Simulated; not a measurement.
# CsPb₂Br₅ seen along its three axes

CsPb₂Br₅, tetragonal, space group I4/mcm (No. 140); a = 8.376 Å and c = 15.255 Å. Cell and atoms were relaxed with PBEsol.

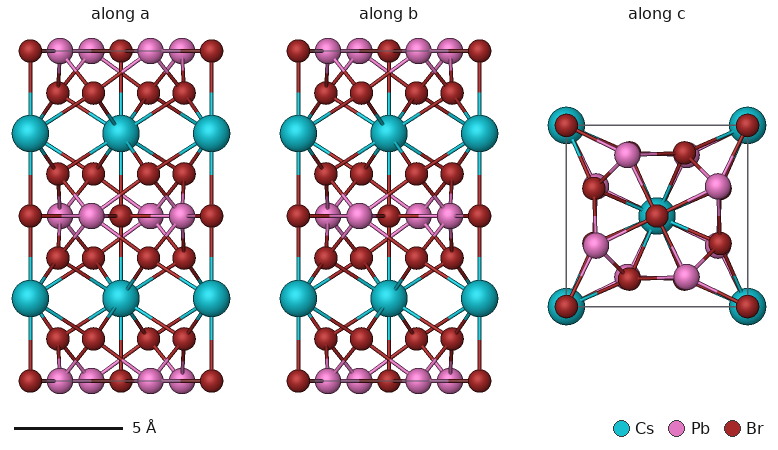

Down c the outline of the cell is a square, 8.38 Å on a side. The other two views show the cell's height c = 15.26 Å.

Atoms that lie behind one another merge in such a view: the 53 balls drawn show at 43 places down a, 43 places down b and 19 places down c.

Run time: 3.9 s on 1 × NVIDIA GB200 (shared by up to 2 runs) with 16 threads of Arm Neoverse V2, shared host (cell relaxation, PBEsol, CsPb2Br5, 16 atoms, k-mesh 4×4×4, cutoff 420 eV).
